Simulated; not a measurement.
**The vacancy V_Mg in MgSc2S4 (Fd-3m) at charge +1**

Wanted: the geometry of V_Mg at charge +1 in MgSc2S4 (Fd-3m), and the states that it brings. We take a cell of 56 host atoms with 1 Mg taken out.

Main program and level: unnamed code; plane-wave PAW DFT, PBEsol; relaxation and single points of a defect supercell at fixed charge in a uniform background.

## 1. Set-up

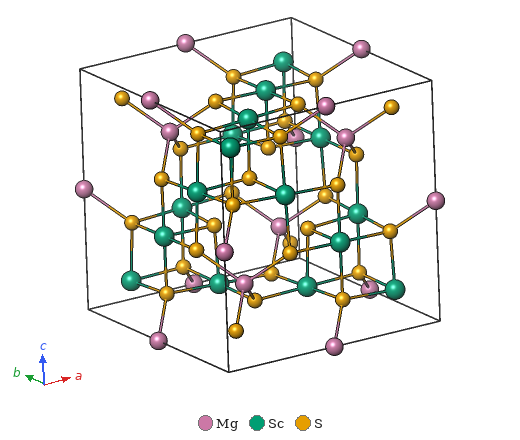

Start, viewed from a free direction; magnesium pink, scandium teal, sulfur orange. Some periodic images of atoms are drawn too.

The cell holds 55 atoms: 7 Mg, 16 Sc and 32 S. Cell: a = 10.581 Å, b = 10.581 Å, c = 10.581 Å, α = 90.0°, β = 90.0°, γ = 90.0°. It derives from MgSc2S4 (space group Fd-3m). Nearest the centre at fractional (0.250, 0.750, 0.750): S25 at 2.44 Å, S41 at 2.44 Å, S37 at 2.44 Å, S53 at 2.44 Å, Sc20 at 4.39 Å, Sc11 at 4.39 Å, Sc17 at 4.39 Å, Sc12 at 4.39 Å. The cell carries charge +1.

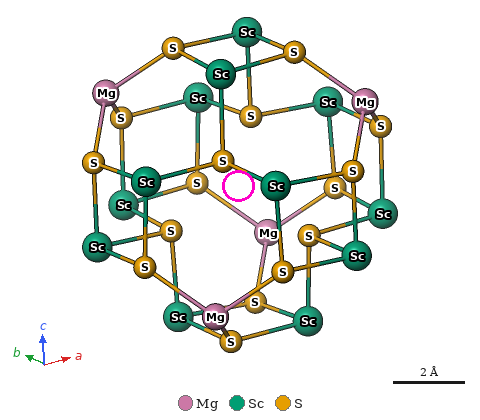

The atoms within 5 Å of the centre. A ring marks the centre wherever it is empty.

The host's dielectric constants go in as inputs: 6.61 for the electrons alone, 15.67 with the ions, from a response run on this crystal (DFPT, PBEsol) at that run's own cell.

The cell's shortest repeat is 10.6 Å.

The run is spin-polarised, with the moment locked to 3 μB.

## 2. Relaxation, PBEsol

Random displacements of about 0.05 Å break the site symmetry at the start, so that the relaxation can reach a distorted minimum if there is one. Forces are taken at one point at (¼, ¼, ¼). The cell holds 1 electron fewer than the neutral one, with a uniform background that keeps it neutral on the whole. The moment is locked at 3 μB to get this spin state; other moments, where tried, are runs of their own.

Contents of qp1_M3.relax/input.yaml:

```yaml
crystal:
  lattice:
    - [10.58071308, 0.0, 0.0]
    - [0.0, 10.58071308, 0.0]
    - [0.0, 0.0, 10.58071308]
  atoms:
    - { symbol: Mg, position: [0.0, 0.0, 0.0] }
    - { symbol: Mg, position: [0.0, 0.5, 0.5] }
    - { symbol: Mg, position: [0.5, 0.0, 0.5] }
    - { symbol: Mg, position: [0.5, 0.5, 0.0] }
    - { symbol: Mg, position: [0.25, 0.25, 0.25] }
    - { symbol: Mg, position: [0.75, 0.25, 0.75] }
    - { symbol: Mg, position: [0.75, 0.75, 0.25] }
    - { symbol: Sc, position: [0.125, 0.125, 0.625] }
    - { symbol: Sc, position: [0.125, 0.625, 0.125] }
    - { symbol: Sc, position: [0.625, 0.125, 0.125] }
    - { symbol: Sc, position: [0.625, 0.625, 0.625] }
    - { symbol: Sc, position: [0.375, 0.375, 0.625] }
    - { symbol: Sc, position: [0.375, 0.875, 0.125] }
    - { symbol: Sc, position: [0.875, 0.375, 0.125] }
    - { symbol: Sc, position: [0.875, 0.875, 0.625] }
    - { symbol: Sc, position: [0.375, 0.125, 0.875] }
    - { symbol: Sc, position: [0.375, 0.625, 0.375] }
    - { symbol: Sc, position: [0.875, 0.125, 0.375] }
    - { symbol: Sc, position: [0.875, 0.625, 0.875] }
    - { symbol: Sc, position: [0.125, 0.375, 0.875] }
    - { symbol: Sc, position: [0.125, 0.875, 0.375] }
    - { symbol: Sc, position: [0.625, 0.375, 0.375] }
    - { symbol: Sc, position: [0.625, 0.875, 0.875] }
    - { symbol: S, position: [0.38308278, 0.11691722, 0.11691722] }
    - { symbol: S, position: [0.38308278, 0.61691722, 0.61691722] }
    - { symbol: S, position: [0.88308278, 0.11691722, 0.61691722] }
    - { symbol: S, position: [0.88308278, 0.61691722, 0.11691722] }
    - { symbol: S, position: [0.36691722, 0.36691722, 0.86691722] }
    - { symbol: S, position: [0.36691722, 0.86691722, 0.36691722] }
    - { symbol: S, position: [0.86691722, 0.36691722, 0.36691722] }
    - { symbol: S, position: [0.86691722, 0.86691722, 0.86691722] }
    - { symbol: S, position: [0.36691722, 0.13308278, 0.63308278] }
    - { symbol: S, position: [0.36691722, 0.63308278, 0.13308278] }
    - { symbol: S, position: [0.86691722, 0.13308278, 0.13308278] }
    - { symbol: S, position: [0.86691722, 0.63308278, 0.63308278] }
    - { symbol: S, position: [0.11691722, 0.11691722, 0.38308278] }
    - { symbol: S, position: [0.11691722, 0.61691722, 0.88308278] }
    - { symbol: S, position: [0.61691722, 0.11691722, 0.88308278] }
    - { symbol: S, position: [0.61691722, 0.61691722, 0.38308278] }
    - { symbol: S, position: [0.38308278, 0.38308278, 0.38308278] }
    - { symbol: S, position: [0.38308278, 0.88308278, 0.88308278] }
    - { symbol: S, position: [0.88308278, 0.38308278, 0.88308278] }
    - { symbol: S, position: [0.88308278, 0.88308278, 0.38308278] }
    - { symbol: S, position: [0.13308278, 0.36691722, 0.63308278] }
    - { symbol: S, position: [0.13308278, 0.86691722, 0.13308278] }
    - { symbol: S, position: [0.63308278, 0.36691722, 0.13308278] }
    - { symbol: S, position: [0.63308278, 0.86691722, 0.63308278] }
    - { symbol: S, position: [0.13308278, 0.13308278, 0.86691722] }
    - { symbol: S, position: [0.13308278, 0.63308278, 0.36691722] }
    - { symbol: S, position: [0.63308278, 0.13308278, 0.36691722] }
    - { symbol: S, position: [0.63308278, 0.63308278, 0.86691722] }
    - { symbol: S, position: [0.11691722, 0.38308278, 0.11691722] }
    - { symbol: S, position: [0.11691722, 0.88308278, 0.61691722] }
    - { symbol: S, position: [0.61691722, 0.38308278, 0.61691722] }
    - { symbol: S, position: [0.61691722, 0.88308278, 0.11691722] }
  host:
    repeats: [1, 1, 1]
    atoms:
      - { symbol: Mg, position: [0.0, 0.0, 0.0] }
      - { symbol: Mg, position: [0.0, 0.5, 0.5] }
      # ... 54 more atoms of the perfect host
total_charge: 1
basis:
  ecutwfc: 420
  xc_grid: 2
hamiltonian:
  xc: pbesol
kpoints:
  mp_grid: { grid: [1, 1, 1], shift: [0.25, 0.25, 0.25] }
magnetization:
  spin_polarized: true
  initial_magnetization: 3
  spin_locking: { lock_magnetization: hard }
scf:
  occupations: { method: fixed }
  max_iter: 80
output:
  forces: true
  charged_corrections:
    epsilon: 6.61
    static_epsilon: 15.67
    defect_position: [0.25, 0.75, 0.75]
relax:
  f_tol: 0.02
  max_steps: 80
  random_displacement: { amplitude: 0.05, seed: 8260 }
checkpoint:
  write: "../qp1_M3.relax.run"
  compress: false
  write_wavefunctions: true
  write_every: 100000
```

Launch:

```bash
> dft run input.yaml --threads 4 --pin off --max-ram 14131MiB --backend cpu --events-out ev --progress --plain --runs-dir out
```

Numbers of over 12 decimals in the logs are rounded to 6 here.

Output:

```text
[... repeated set-up lines and file paths are left out, and long positions are rounded to six places ...]
Engine: dft, aarch64-unknown-linux-gnu
Pseudopotentials: kind: paw
Pseudopotential: Mg, paw, valence charge 10, recommended cutoff 420 eV (normal), Mg.paw
Pseudopotential: Sc, paw, valence charge 11, recommended cutoff 420 eV (normal), Sc.paw
Pseudopotential: S, paw, valence charge 6, recommended cutoff 420 eV (normal), S.paw
Functional definition: PBEsol
  exchange = pbesol_x
  correlation = pbesol_c
Crystal: 55 atoms, lattice volume = 1184.527 Å³
Basis set: ecut = 420 eV, 23031 PW (Γ), exchange–correlation on 144×144×144 points (8 copies of the dense FFT grid, shifted against one another)
Bands: 275, of which v1, the nominal top of the filled ones, is band 219 counted from 1 (218 counted from 0)
Symmetry: 1 space group operations
k-points: 1
Non-local potential: Mg, projectors of the file, l = 0: 3, l = 1: 2, l = 2: 1
Non-local potential: Sc, projectors of the file, l = 0: 3, l = 1: 2, l = 2: 3, l = 3: 1
Non-local potential: S, projectors of the file, l = 0: 2, l = 1: 2, l = 2: 2
PAW form: soft (Blöchl's): semilocal exchange-correlation on the pseudo side does not see the compensation charge
PAW frozen core: Mg, regenerated for the run's functional, and the local potential with it (the file was generated under x = pbe(κ = 0.804, μ = 0.219515), c = pbe(β = 0.066725))
PAW frozen core: Sc, regenerated for the run's functional, and the local potential with it (the file was generated under x = pbe(κ = 0.804, μ = 0.219515), c = pbe(β = 0.066725))
PAW frozen core: S, regenerated for the run's functional, and the local potential with it (the file was generated under x = pbe(κ = 0.804, μ = 0.219515), c = pbe(β = 0.066725))
PAW one-centre angular grid: Mg, 110 points (default); XC on 64 Gauss nodes
PAW one-centre angular grid: Sc, 590 points (default); XC on 64 Gauss nodes
PAW one-centre angular grid: S, 110 points (default); XC on 64 Gauss nodes
Initial density: superposition of atomic densities (chi_scale 0.1, normalization cell, long waves kept (reshape's long-wave potential 0.19 eV rms))
Starting moments: Σ|m| = 3 μB on 55 of 55 sites
Initial wavefunctions: pseudopotential atomic-orbital guess
Functional: x = pbesol(κ = 0.804, μ = 0.123457), c = pbesol(β = 0.046)
SCF iter   1: F=—  HF=-75595.340377 eV  |F-HF|=—  |Δ(HF+E_count)|=         —  Δρ=2.42e-2 (↑2.05e-2 ↓2.42e-2)  dr2=5.83e1  dr2_m=1.57e-1  M=3.000 μB ∫|m|=3.013 μB  β_m=0.30  ethr=3.10e-3  ⟨swp⟩=3.0  Hψ=1672  notcnv=0  defer=98
preconditioner: auto → Resta (q_TF=auto, 2.311 Å⁻¹)  ε∞=7.3  [insulator: Δε(μ)=0.019 eV  Ē_g=6.837 eV  n_scr=250 (ndim 8)  ℏωp=17.2 eV  f_vac=0.003  ε∞_Penn≈7.3]
spin=Collinear: Resta preconditioning applied to the charge; magnetization (m = ρ↑ − ρ↓) channel mixes plain (no charge-response kernel on spin).
SCF iter   2: F=—  HF=-75588.021577 eV  |F-HF|=—  |Δ(HF+E_count)|=    7.32e0  Δρ=1.40e-2 (↑1.24e-2 ↓1.40e-2)  dr2=1.78e1  dr2_m=7.42e-2  M=3.000 μB ∫|m|=3.022 μB  β_m=0.46  ethr=3.10e-3  ⟨swp⟩=3.0  Hψ=782  notcnv=0  defer=107
SCF iter   3: F=—  HF=-75584.859854 eV  |F-HF|=—  |Δ(HF+E_count)|=    3.16e0  Δρ=5.55e-3 (↑5.30e-3 ↓5.55e-3)  dr2=2.73e0  dr2_m=1.20e-2  M=3.000 μB ∫|m|=3.081 μB  β_m=0.58  ethr=3.10e-3  ⟨swp⟩=2.5  Hψ=648  notcnv=0  defer=107
SCF iter   4: F=—  HF=-75584.488914 eV  |F-HF|=—  |Δ(HF+E_count)|=   3.71e-1  Δρ=1.94e-3 (↑1.63e-3 ↓1.94e-3)  dr2=2.16e-1  dr2_m=2.78e-3  M=3.000 μB ∫|m|=3.172 μB  β_m=0.72  ethr=6.24e-4  ⟨swp⟩=2.5  Hψ=646  notcnv=0  defer=107
SCF iter   5: F=—  HF=-75584.522387 eV  |F-HF|=—  |Δ(HF+E_count)|=   3.35e-2  Δρ=1.69e-3 (↑6.96e-4 ↓1.69e-3)  dr2=1.08e-1  dr2_m=5.70e-3  M=3.000 μB ∫|m|=3.187 μB  β_m=0.68  ethr=4.93e-5  ⟨swp⟩=2.0  Hψ=718  notcnv=0  defer=109
SCF iter   6: F=—  HF=-75584.535642 eV  |F-HF|=—  |Δ(HF+E_count)|=   1.33e-2  Δρ=8.78e-4 (↑3.37e-4 ↓8.78e-4)  dr2=2.75e-2  dr2_m=1.63e-3  M=3.000 μB ∫|m|=3.193 μB  β_m=0.66  ethr=2.48e-5  ⟨swp⟩=2.0  Hψ=649  notcnv=0  defer=109
SCF iter   7: F=—  HF=-75584.540051 eV  |F-HF|=—  |Δ(HF+E_count)|=   4.41e-3  Δρ=3.32e-4 (↑2.09e-4 ↓3.32e-4)  dr2=5.11e-3  dr2_m=1.69e-4  M=3.000 μB ∫|m|=3.192 μB  β_m=0.72  ethr=6.29e-6  ⟨swp⟩=2.0  Hψ=579  notcnv=0  defer=109
SCF iter   8: F=—  HF=-75584.544431 eV  |F-HF|=—  |Δ(HF+E_count)|=   4.38e-3  Δρ=2.42e-4 (↑9.23e-5 ↓2.42e-4)  dr2=2.04e-3  dr2_m=1.23e-4  M=3.000 μB ∫|m|=3.190 μB  β_m=0.63  ethr=1.17e-6  ⟨swp⟩=2.0  Hψ=747  notcnv=0  defer=108
SCF iter   9: F=—  HF=-75584.544881 eV  |F-HF|=—  |Δ(HF+E_count)|=   4.50e-4  Δρ=6.24e-5 (↑4.01e-5 ↓6.24e-5)  dr2=1.48e-4  dr2_m=6.21e-6  M=3.000 μB ∫|m|=3.189 μB  β_m=0.68  ethr=4.68e-7  ⟨swp⟩=2.0  Hψ=644  notcnv=0  defer=108
SCF iter  10: F=—  HF=-75584.545017 eV  |F-HF|=—  |Δ(HF+E_count)|=   1.36e-4  Δρ=2.64e-5 (↑2.01e-5 ↓2.64e-5)  dr2=3.03e-5  dr2_m=7.09e-7  M=3.000 μB ∫|m|=3.189 μB  β_m=0.78  ethr=3.38e-8  ⟨swp⟩=2.0  Hψ=646  notcnv=0  defer=109
SCF iter  11: F=—  HF=-75584.545052 eV  |F-HF|=—  |Δ(HF+E_count)|=   3.48e-5  Δρ=1.34e-5 (↑9.31e-6 ↓1.34e-5)  dr2=8.49e-6  dr2_m=2.04e-7  M=3.000 μB ∫|m|=3.188 μB  β_m=0.80  ethr=2.29e-9  ⟨swp⟩=4.0  Hψ=1353  notcnv=0
SCF iter  12: F=-75584.545059 eV  HF=-75584.545059 eV  |F-HF|=3.91e-7  |Δ(HF+E_count)|=   7.23e-6  Δρ=3.39e-6 (↑2.56e-6 ↓3.39e-6)  dr2=6.37e-7  dr2_m=1.52e-8  M=3.000 μB ∫|m|=3.188 μB  ethr=1.94e-9  ⟨swp⟩=3.0  Hψ=1248  notcnv=0
SCF 1 converged in 12 iterations: F = -75584.545059 eV  dr2 = 6.37e-7
  greatest PAW one-centre occupation: 1.000 electrons in one spin orbital (limit 2), on the Mg atom at site 1 (counted from 0), in its partial waves of l = 0
relax step   1: F+E_penalty+E_count = -75584.54505938 eV  Δ(F+E_penalty+E_count) = +0.000e0 eV  max|allowed force component| = 6.154e-1 eV/Å  Δτ_max = 0.0000 Å  (12 SCF iters, dr2 threshold 1.00e-5 eV, accepted)
[... the SCF cycles and remarks between the steps are left out from here to the last step ...]
relax step   2: F+E_penalty+E_count = -75585.12177974 eV  Δ(F+E_penalty+E_count) = -5.767e-1 eV  max|allowed force component| = 2.393e-1 eV/Å  Δτ_max = 0.1094 Å  (8 SCF iters, dr2 threshold 2.37e-5 eV, accepted)
relax step   3: F+E_penalty+E_count = -75585.19745893 eV  Δ(F+E_penalty+E_count) = -7.568e-2 eV  max|allowed force component| = 8.098e-2 eV/Å  Δτ_max = 0.0392 Å  (8 SCF iters, dr2 threshold 3.58e-6 eV, accepted)
relax step   4: F+E_penalty+E_count = -75585.20654395 eV  Δ(F+E_penalty+E_count) = -9.085e-3 eV  max|allowed force component| = 3.168e-2 eV/Å  Δτ_max = 0.0261 Å  (8 SCF iters, dr2 threshold 7.51e-7 eV, accepted)
SCF iter   1: F=—  HF=-75585.207116 eV  |F-HF|=—  |Δ(HF+E_count)|=         —  Δρ=2.06e-4 (↑1.44e-4 ↓2.06e-4)  dr2=1.54e-3  dr2_m=4.01e-5  M=3.000 μB ∫|m|=3.194 μB  β_m=0.30  ethr=2.66e-6  ⟨swp⟩=4.5  Hψ=1015  notcnv=0  defer=108
SCF iter   2: F=—  HF=-75585.206957 eV  |F-HF|=—  |Δ(HF+E_count)|=   1.59e-4  Δρ=1.30e-4 (↑1.02e-4 ↓1.30e-4)  dr2=5.47e-4  dr2_m=9.96e-6  M=3.000 μB ∫|m|=3.194 μB  β_m=0.51  ethr=3.51e-7  ⟨swp⟩=1.0  Hψ=588  notcnv=0  defer=107
SCF iter   3: F=—  HF=-75585.206878 eV  |F-HF|=—  |Δ(HF+E_count)|=   7.85e-5  Δρ=8.09e-5 (↑3.24e-5 ↓8.09e-5)  dr2=1.65e-4  dr2_m=1.37e-5  M=3.000 μB ∫|m|=3.194 μB  β_m=0.47  ethr=1.25e-7  ⟨swp⟩=2.0  Hψ=828  notcnv=0  defer=98
SCF iter   4: F=—  HF=-75585.206878 eV  |F-HF|=—  |Δ(HF+E_count)|=   8.56e-7  Δρ=2.03e-5 (↑1.47e-5 ↓2.03e-5)  dr2=1.25e-5  dr2_m=4.87e-7  M=3.000 μB ∫|m|=3.194 μB  β_m=0.53  ethr=3.77e-8  ⟨swp⟩=1.5  Hψ=552  notcnv=0  defer=98
SCF iter   5: F=—  HF=-75585.207787 eV  |F-HF|=—  |Δ(HF+E_count)|=   9.09e-4  Δρ=5.90e-6 (↑5.39e-6 ↓5.90e-6)  dr2=1.75e-6  dr2_m=2.83e-8  M=3.000 μB ∫|m|=3.194 μB  β_m=0.68  ethr=2.86e-9  ⟨swp⟩=2.5  Hψ=877  notcnv=0  defer=98
SCF iter   6: F=—  HF=-75585.207788 eV  |F-HF|=—  |Δ(HF+E_count)|=   6.52e-7  Δρ=2.09e-6 (↑1.69e-6 ↓2.09e-6)  dr2=3.31e-7  dr2_m=3.05e-9  M=3.000 μB ∫|m|=3.194 μB  β_m=0.72  ethr=3.99e-10  ⟨swp⟩=2.0  Hψ=836  notcnv=0  defer=98
iter 7 did not close the SCF: its close was put off for a magnetic moment that had not settled (scf_convergence_deferred on its scf_iter line)
SCF iter   7: F=-75585.207788 eV  HF=-75585.207788 eV  |F-HF|=1.20e-8  |Δ(HF+E_count)|=   9.85e-8  Δρ=8.28e-7 (↑6.69e-7 ↓8.28e-7)  dr2=5.85e-8  dr2_m=4.76e-10  M=3.000 μB ∫|m|=3.194 μB  β_m=0.84  ethr=2.29e-11  ⟨swp⟩=3.0  Hψ=1423  notcnv=0
SCF iter   8: F=-75585.207788 eV  HF=-75585.207788 eV  |F-HF|=3.87e-9  |Δ(HF+E_count)|=   3.03e-8  Δρ=4.32e-7 (↑2.69e-7 ↓4.32e-7)  dr2=1.36e-8  dr2_m=2.31e-10  M=3.000 μB ∫|m|=3.194 μB  ethr=1.34e-11  ⟨swp⟩=2.0  Hψ=1389  notcnv=0
SCF 5 converged in 8 iterations: F = -75585.207788 eV  dr2 = 1.36e-8
relax step   5: F+E_penalty+E_count = -75585.20778784 eV  Δ(F+E_penalty+E_count) = -1.244e-3 eV  max|allowed force component| = 1.065e-2 eV/Å  Δτ_max = 0.0065 Å  (8 SCF iters, accepted)
NSCF: frozen V_eff on 1 k-points
the band table was solved once a step of the walk had ended and its energy, with any forces and stress, was formed, with the checks that follow a solve (2400 applications of the Hamiltonian). They found nothing against the state; [...]
SCF converged after 8 iterations
Stability checked in part: among states of this total moment the steps that led to this state did not find it unstable. No probe was made; neither looks for a lower state of another moment (fixed_total_moment; see scf.lower_state_search)
Magnetization: 3.0000 μB (220.0000 up, 217.0000 down)
Absolute magnetization: 3.2025 μB (∫|ρ↑−ρ↓|, with the PAW one-centre terms)
Spin contamination: 0.0034 ħ² per cell (⟨S²⟩ above its minimum at these occupations)
Per-site moments (μB) at R_I (Å): [(0.00182345, 1.004587), (0.00235665, 1.004927), (0.00196044, 1.004970), [... 52 left out ...]
Free energy (F): -75585.207788 eV
Harris-Foulkes:  -75585.207788 eV  (|F-HF|=3.87e-9)
Internal energy: -75585.207788 eV  (E = F + TS)
E sigma→0 (E₀):  -75585.207788 eV
Fermi energy:    5.486537 (↑ 5.548432, ↓ 5.412064) eV
--- Per-component energies (eV) ---
  E_band       = -5573.239899
  E_kinetic    = 8141.404260
  E_local      = -32696.123663  (includes V_loc(G=0)·N_el)
  E_nonlocal   = 2878.411207
  E_hartree    = 11710.508176
  E_xc         = -4952.326057
  E_vxc        = -5142.147308  (∫ρ·V_xc dr)
  E_paw        = -35558.752226  (= ΣΔE_a)
  E_vpaw       = -2175.802796  (= ΣTr[D̂ρ^β])
  E_aug_tail   = 0.000197  (compensation charges beyond the density's cutoff)
  E_ewald      = -25112.788496
  E_core_change = 4.458814  (= ΣΔE_core)
  E_smearing   = -0.000000  (= −TS)
  E_closure    = 0.000000  (closes the sum)
  E_deformation_potential = 13.295439  (in the stress; not in F)
  Σ components = -75585.207788   (vs F -75585.207788, Δ=0.00e0)
--- Forces (eV/Å), atoms counted from 1 ---
  atom   1  Mg     0.00053967    -0.00150718    -0.00209621
  atom   2  Mg     0.00011473     0.00226275     0.00102941
  [... 5 atoms left out ...]
  atom   8  Sc    -0.00388806     0.00193510    -0.00410269
  [... 3 atoms left out ...]
  atom  12  Sc    -0.00142401    -0.00107321    -0.00260845
  atom  13  Sc    -0.00171817     0.00243178     0.00266529
  [... 1 atom left out ...]
  atom  15  Sc    -0.00380696     0.00404963    -0.00578265
  [... 3 atoms left out ...]
  atom  19  Sc    -0.01065189    -0.00232627     0.00469824
  atom  20  Sc    -0.00157412     0.00394631     0.00057087
  [... 4 atoms left out ...]
  atom  25  S     -0.00158753    -0.00062487    -0.00405881
  [... 11 atoms left out ...]
  atom  37  S      0.00263984    -0.00299815     0.00081530
  [... 3 atoms left out ...]
  atom  41  S      0.00016710     0.00409654    -0.00084204
  [... 11 atoms left out ...]
  atom  53  S      0.00175781    -0.00156841     0.00405070
  [... 2 atoms left out ...]
  max |Σ_I F_I| component: 1.40e-5 eV/Å
--- Charged-cell corrections in eV (Makov–Payne, q = +1.000 e, ε = 15.670) ---
  F (periodic)     = -75585.207788  (uncorrected; the corrections below are reported, never added to it)
  E_corr1          = +0.123209  (monopole, q²α_M/2εL)
  F Makov-Payne    = -75585.084579  (F + E_corr1; no measured alignment; for a localised charge, not one spread in a band: unchecked)
  no potential alignment in this run, which stands beside a crystal: run the host's input off dft write-host-input, and read the two finished runs by dft place-levels (neither reads a slab, a wire or a sheet, whose cell leaves a vacuum)
--- Band table (eV) ---
  k-point 0 ↑: bands = ["-68.7035", "-68.6955", "-68.6904", "-68.6835", [... 267 left out ...] "9.8334", "9.8406", "9.8945", "9.9548"]
  k-point 0 ↓: bands = ["-68.7026", "-68.6947", "-68.6897", "-68.6830", [... 267 left out ...] "9.8471", "9.8527", "9.9044", "9.9676"]
--- Relaxed structure (5 steps of the walk, 5 accepted, 0 SCFs on fresh bases) ---
  F+E_penalty+E_count = -75585.20778784 eV   max|allowed force component| = 1.065e-2 eV/Å
  atoms:
    - { symbol: Mg, position: [0.001130, -0.001361, -0.001076] }
    - { symbol: Mg, position: [0.002465, 0.503159, 0.502339] }
    [... 5 atoms left out ...]
    - { symbol: Sc, position: [0.124834, 0.119931, 0.625053] }
    [... 3 atoms left out ...]
    - { symbol: Sc, position: [0.373724, 0.377269, 0.625470] }
    - { symbol: Sc, position: [0.375007, 0.874033, 0.118274] }
    [... 1 atom left out ...]
    - { symbol: Sc, position: [0.879405, 0.875125, 0.624615] }
    [... 3 atoms left out ...]
    - { symbol: Sc, position: [0.878441, 0.625683, 0.874160] }
    - { symbol: Sc, position: [0.125803, 0.376924, 0.873748] }
    [... 4 atoms left out ...]
    - { symbol: S, position: [0.383050, 0.614833, 0.616329] }
    [... 11 atoms left out ...]
    - { symbol: S, position: [0.115688, 0.614659, 0.883417] }
    [... 3 atoms left out ...]
    - { symbol: S, position: [0.380794, 0.881161, 0.880886] }
    [... 11 atoms left out ...]
    - { symbol: S, position: [0.116175, 0.882663, 0.616516] }
    [... 2 atoms left out ...]
```

It took 2.5 min on 4 threads of Arm Neoverse V2, shared host; peak memory 3.4 GiB.

(Part 1 of 2 ends here.)

[Logs are printed without paths, hosts, clocks, repeated set-up lines and the standing remarks that a program may print on its own settings, such as how far it seeks lower states.]

[Hosts, paths, dates, database ids (printed as entryN), source tags and the programs' standing remarks are cut or masked in the printed files.]

[A defect's name tells the site on which it was built; relaxed atoms can leave that site.]

[For some hosts the program warned that the k-mesh of the response run may be too coarse for force constants and the static dielectric constant; such warnings are not shown here.]
